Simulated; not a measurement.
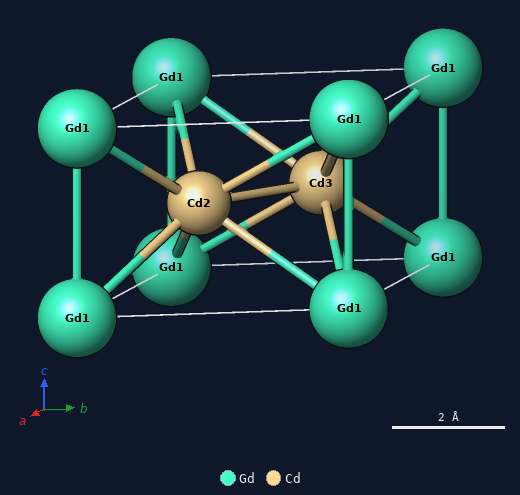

*The structure (ball-and-stick view of the cell of the calculation, seen slightly off an axis; atoms are numbered from 1 in the order of the input).*

# Run report: GdCd₂, single-point calculation

- system: GdCd₂ (P6/mmm, 3 atoms in the cell)
- method: DFT, LDA, PAW with the program's default frozen-core files, scalar-relativistic, spin-polarised

The structure derives from a Materials Project entry. It belongs to a series of runs on one base structure; here: collinear moments, PAW files. Figures and captions count atoms from 1; the log counts them from 0 in places.

### Input
```yaml
crystal:
  lattice:
    - [4.9646396048, 0.0, 0.0]
    - [-2.4823198024, 4.2995040184, 0.0]
    - [0.0, 0.0, 3.4808024]
  atoms:
    - { symbol: Gd, position: [0.0, 0.0, 0.0], spin: 7.0 }
    - { symbol: Cd, position: [0.6666666667, 0.3333333333, 0.5] }
    - { symbol: Cd, position: [0.3333333333, 0.6666666667, 0.5] }
magnetization:
  spin_polarized: true
kpoints:
  mp_grid: { grid: [7, 7, 9] }
scf:
  occupations: { method: fermi_dirac, width: 0.03 }
hamiltonian:
  xc: lda
  pseudopotentials: { kind: paw }
output:
  forces: true
  stress: true
  eigenvalues: true
```

Run on 2 threads of Intel Xeon (Granite Rapids), 64 GiB of memory available, shared host.

Command:
```bash
dft run input.yaml --threads 2 --pin off --max-ram 4096MiB --backend cpu --events-out ev --progress --plain --runs-dir out
```

### Log
```
Engine: dft, x86_64-unknown-linux-gnu
Pseudopotentials: kind: paw
Pseudopotential: Gd, paw, valence charge 18, recommended cutoff 420 eV (normal), Gd.paw
Pseudopotential: Cd, paw, valence charge 20, recommended cutoff 420 eV (normal), Cd.paw
Functional definition: SPW92
  exchange = slater_x
  correlation = pw_c
Crystal: 3 atoms, lattice volume = 74.299 Å³
Basis set: ecut = 420 eV, 1469 PW (Γ)
Bands: 39, of which v1, the nominal top of the filled ones, is band 29 counted from 1 (28 counted from 0)
Symmetry: 24 space group operations
Space group: P6/mmm (ITA 191), of the structure as read, at distance tolerance 4.2e-5 Å
Magnetic group: BNS 191.233 (UNI 1463), of the structure as read, at distance tolerance 4.2e-5 Å
k-points: 40 of 441
Non-local potential: Gd, projectors of the file, l = 0: 3, l = 1: 2, l = 2: 2, l = 3: 3
Non-local potential: Cd, projectors of the file, l = 0: 3, l = 1: 2, l = 2: 2, l = 3: 1
PAW form: soft (Blöchl's): semilocal exchange-correlation on the pseudo side does not see the compensation charge
PAW frozen core: Gd, regenerated for the run's functional, and the local potential with it (the file was generated under x = pbe(κ = 0.804, μ = 0.2195149727645171), c = pbe(β = 0.06672455060314922))
PAW frozen core: Cd, regenerated for the run's functional, and the local potential with it (the file was generated under x = pbe(κ = 0.804, μ = 0.2195149727645171), c = pbe(β = 0.06672455060314922))
PAW one-centre angular grid: Gd, 590 points (default); XC on 64 Gauss nodes
PAW one-centre angular grid: Cd, 590 points (default); XC on 64 Gauss nodes
Initial density: superposition of atomic densities (chi_scale 0.1, normalization cell)
Starting moments: Σ|m| = 7 μB on 1 of 3 sites
Initial wavefunctions: pseudopotential atomic-orbital guess
Functional: x = slater, c = lda
SCF iter   1: F=—  HF=-25364.177454 eV  |F-HF|=—  |Δ(HF+E_count)|=         —  Δρ=2.47e-2 (↑2.34e-2 ↓2.47e-2)  dr2=1.97e0  dr2_m=6.79e-2  M=7.090 μB ∫|m|=7.094 μB  β_m=0.30  ethr=3.10e-3  ⟨swp⟩=5.2  Hψ=10432  notcnv=0  defer=1
Mixer restart at iter 1: flushing history
preconditioner: auto → Kerker (q_TF=auto, 2.618 Å⁻¹)  [metal: Δε(μ)=0.015 eV  Ē_g=10.445 eV  σ=0.030 eV  W_gap=0.12  n_scr=26 (ndim 8)  ℏωp=27.2 eV  f_vac=0.000  D(μ)=4.20/eV (n_scr^D=44)]
spin=Collinear: Kerker preconditioning applied to the charge; magnetization (m = ρ↑ − ρ↓) channel mixes plain (no charge-response kernel on spin).
SCF iter   2: F=—  HF=-25363.836192 eV  |F-HF|=—  |Δ(HF+E_count)|=   3.41e-1  Δρ=1.73e-2 (↑1.42e-2 ↓1.73e-2)  dr2=8.34e-1  dr2_m=4.39e-2  M=7.103 μB ∫|m|=7.109 μB  β_m=0.56  ethr=3.10e-3  ⟨swp⟩=2.0  Hψ=4205  notcnv=0  defer=114
SCF iter   3: F=—  HF=-25363.664284 eV  |F-HF|=—  |Δ(HF+E_count)|=   1.72e-1  Δρ=6.94e-3 (↑4.98e-3 ↓6.94e-3)  dr2=5.93e-2  dr2_m=1.24e-2  M=7.153 μB ∫|m|=7.162 μB  β_m=0.73  ethr=1.44e-3  ⟨swp⟩=2.0  Hψ=5168  notcnv=0  defer=115
SCF iter   4: F=—  HF=-25363.672157 eV  |F-HF|=—  |Δ(HF+E_count)|=   7.87e-3  Δρ=4.83e-3 (↑2.13e-3 ↓4.83e-3)  dr2=3.98e-2  dr2_m=1.46e-3  M=7.228 μB ∫|m|=7.235 μB  β_m=0.66  ethr=1.02e-4  ⟨swp⟩=2.8  Hψ=6391  notcnv=0  defer=113
SCF iter   5: F=—  HF=-25363.676347 eV  |F-HF|=—  |Δ(HF+E_count)|=   4.19e-3  Δρ=1.74e-3 (↑8.02e-4 ↓1.74e-3)  dr2=5.76e-3  dr2_m=5.14e-4  M=7.258 μB ∫|m|=7.264 μB  β_m=0.83  ethr=6.87e-5  ⟨swp⟩=3.0  Hψ=6015  notcnv=0  defer=114
SCF iter   6: F=—  HF=-25363.676656 eV  |F-HF|=—  |Δ(HF+E_count)|=   3.09e-4  Δρ=2.42e-4 (↑2.26e-4 ↓2.42e-4)  dr2=1.37e-4  dr2_m=7.11e-6  M=7.296 μB ∫|m|=7.300 μB  β_m=0.91  ethr=9.92e-6  ⟨swp⟩=2.1  Hψ=5822  notcnv=0  defer=113
SCF iter   7: F=—  HF=-25363.676690 eV  |F-HF|=—  |Δ(HF+E_count)|=   3.35e-5  Δρ=1.05e-4 (↑8.84e-5 ↓1.05e-4)  dr2=1.92e-5  dr2_m=1.17e-6  M=7.297 μB ∫|m|=7.301 μB  β_m=0.96  ethr=2.37e-7  ⟨swp⟩=2.1  Hψ=4785  notcnv=0  defer=113
SCF iter   8: F=—  HF=-25363.676701 eV  |F-HF|=—  |Δ(HF+E_count)|=   1.10e-5  Δρ=3.45e-5 (↑2.95e-5 ↓3.45e-5)  dr2=1.95e-6  dr2_m=9.18e-8  M=7.296 μB ∫|m|=7.300 μB  β_m=0.98  ethr=3.30e-8  ⟨swp⟩=2.0  Hψ=5137  notcnv=0  defer=113
SCF iter   9: F=—  HF=-25363.676701 eV  |F-HF|=—  |Δ(HF+E_count)|=   3.12e-7  Δρ=5.36e-6 (↑5.36e-6 ↓4.44e-6)  dr2=6.18e-8  dr2_m=1.38e-9  M=7.296 μB ∫|m|=7.300 μB  β_m=0.99  ethr=3.37e-9  ⟨swp⟩=2.0  Hψ=5064  notcnv=0  defer=113
SCF iter  10: F=-25363.676701 eV  HF=-25363.676701 eV  |F-HF|=8.88e-9  |Δ(HF+E_count)|=   1.72e-9  Δρ=4.38e-6 (↑9.77e-7 ↓4.38e-6)  dr2=1.15e-8  dr2_m=4.07e-9  M=7.296 μB ∫|m|=7.300 μB  ethr=1.07e-10  ⟨swp⟩=8.2  Hψ=11648  notcnv=0
SCF 1 converged in 10 iterations: F = -25363.676701 eV  dr2 = 1.15e-8
  greatest PAW one-centre occupation: 1.000 electrons in one spin orbital (limit 2), on the Cd atom at site 2 (counted from 0), in its partial waves of l = 0
```

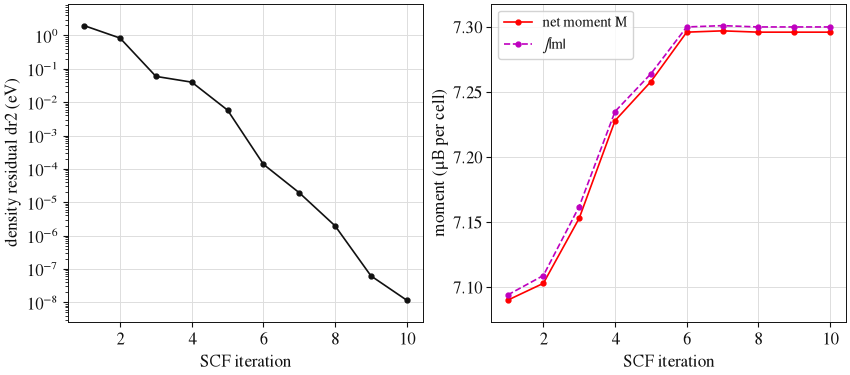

*Convergence of the self-consistent field: density residual dr2 and magnetic moment against the SCF iteration.*

The residual falls at every step. The net moment goes from 7.1 to 7.3 μB per cell.

```
SCF converged after 10 iterations
Magnetization: 7.2957 μB (32.6479 up, 25.3521 down)
Absolute magnetization: 7.3012 μB (∫|ρ↑−ρ↓|, with the PAW one-centre terms)
Spin contamination: 0.0234 ħ² per cell (⟨S²⟩ above its minimum at these occupations)
Per-site moments (μB) at R_I (Å): [(7.059108399704649, 1.3832520929059509), (0.00763839570434671, 1.1823636050587814), (0.007638395704346719, 1.1823636050587814)]
Free energy (F): -25363.676701 eV
Harris-Foulkes:  -25363.676701 eV  (|F-HF|=8.88e-9)
Internal energy: -25363.667558 eV  (E = F + TS)
E sigma→0 (E₀):  -25363.672130 eV
Entropy (-TS):   -0.009143 eV (-3.048 meV/atom)
Fermi energy:    13.497119 eV
--- Per-component energies (eV) ---
  E_band       = -826.345551
  E_kinetic    = 1410.572407
  E_local      = -8224.605657  (includes V_loc(G=0)·N_el)
  E_nonlocal   = 377.539642
  E_hartree    = 3746.640645
  E_xc         = -582.628681
  E_vxc        = -695.656487  (∫ρ·V_xc dr)
  E_paw        = -14138.445340  (= ΣΔE_a)
  E_vpaw       = -1187.473995  (= ΣTr[D̂ρ^β])
  E_aug_tail   = 0.000021  (compensation charges beyond the density's cutoff)
  E_ewald      = -7955.552767
  E_core_change = 2.812171  (= ΣΔE_core)
  E_smearing   = -0.009143  (= −TS)
  E_closure    = 0.000000  (closes the sum)
  Σ components = -25363.676701   (vs F -25363.676701, Δ=0.00e0)
--- Forces (eV/Å), atoms counted from 1 ---
  atom   1  Gd     0.00000000     0.00000000     0.00000000
  atom   2  Cd     0.00000000     0.00000000     0.00000000
  atom   3  Cd     0.00000000    -0.00000000     0.00000000
  max |Σ_I F_I| component: 3.70e-17 eV/Å
--- Stress (GPa, compression-positive) ---
       -5.265554      -0.000000       0.000000
        0.000000      -5.265554       0.000000
        0.000000       0.000000      -4.585375
  P = ⅓ Tr σ = -5.0388 GPa (-50.388 kbar)
--- Band table (eV; the first three rows and the last of 80) ---
  k-point 0 ↑: bands = ["-88.9236", "-88.9179", "-50.0535", "-50.0535", "-50.0532", "-50.0462", "-50.0133", "-50.0133", "-31.6902", "-9.1666", "-9.1666", "-8.8969", "4.4147", "4.7935", "4.7935", "4.8941", "4.8941", "5.0348", "5.0348", "5.0548", "5.2973", "5.2973", "6.0400", "8.9131", "8.9217", "8.9217", "8.9476", "8.9826", "8.9951", "8.9951", "12.4548", "12.4548", "12.9643", "14.7326", "16.9590", "16.9590", "17.3645", "17.3645", "18.9180"]
  k-point 1 ↑: bands = ["-88.9236", "-88.9179", "-50.0537", "-50.0535", "-50.0535", "-50.0467", "-50.0132", "-50.0132", "-31.6864", "-9.1594", "-9.1594", "-8.9621", "4.4487", "4.7898", "4.7898", "4.8641", "4.8641", "5.0268", "5.0268", "5.1119", "5.2850", "5.2850", "6.2388", "8.9142", "8.9293", "8.9293", "8.9480", "8.9661", "8.9870", "8.9870", "12.6530", "12.6530", "13.2379", "14.8498", "15.9426", "15.9426", "17.5647", "18.4738", "18.4738"]
  k-point 2 ↑: bands = ["-88.9235", "-88.9179", "-50.0550", "-50.0534", "-50.0534", "-50.0479", "-50.0132", "-50.0132", "-31.6766", "-9.1412", "-9.1412", "-9.1231", "4.5316", "4.7455", "4.7455", "4.8260", "4.8260", "5.0062", "5.0062", "5.2542", "5.2542", "5.2594", "6.8202", "8.9170", "8.9332", "8.9490", "8.9496", "8.9496", "8.9686", "8.9686", "13.2182", "13.2182", "13.5331", "14.9417", "14.9417", "15.2172", "16.2387", "19.2650", "19.2650"]
  k-point 39 ↓: bands = ["-88.9167", "-88.9157", "-50.0524", "-50.0501", "-50.0488", "-50.0331", "-50.0247", "-50.0054", "-28.7086", "-7.2065", "-6.9190", "-6.9135", "4.3774", "4.5292", "4.6595", "4.7142", "4.8673", "4.9654", "5.2737", "5.4193", "5.4233", "5.6838", "9.9940", "10.6706", "12.8960", "13.2855", "13.5134", "13.8213", "13.8436", "13.8514", "13.8897", "13.9290", "14.0254", "14.0291", "16.5297", "17.5022", "17.5962", "18.4562", "18.5955"]
```

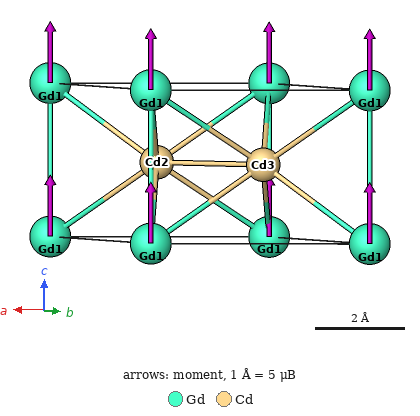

*Magnetic moments of the sites as pink arrows (ball-and-stick view of the cell of the calculation, seen at an oblique angle; atoms are numbered from 1 in the order of the input); small moments hardly show. The run is collinear, so the axis drawn is arbitrary.*

Site moments: Gd1 (7.06 μB). They are counted near the atoms and needn't add up to the moment of the cell.

### Summary

| quantity | value |
| --- | --- |
| outcome | converged |
| space group (tolerance 0.01 Å) | P6/mmm (191) |
| electrons treated | 58 |
| free energy | −25363.6767 eV |
| Fermi energy | 13.497 eV |
| net moment of the cell | 7.30 μB |
| integrated absolute moment | 7.30 μB |
| pressure | −5.04 GPa |
| largest force (length of the vector) | under 0.001 eV/Å |
| wall time | 6.4 s (CPU time 11 s) |
| peak memory | 0.54 GiB |

### Notes

The cell is under a tension of 5.0 GPa at this level, so it is not at its equilibrium volume.
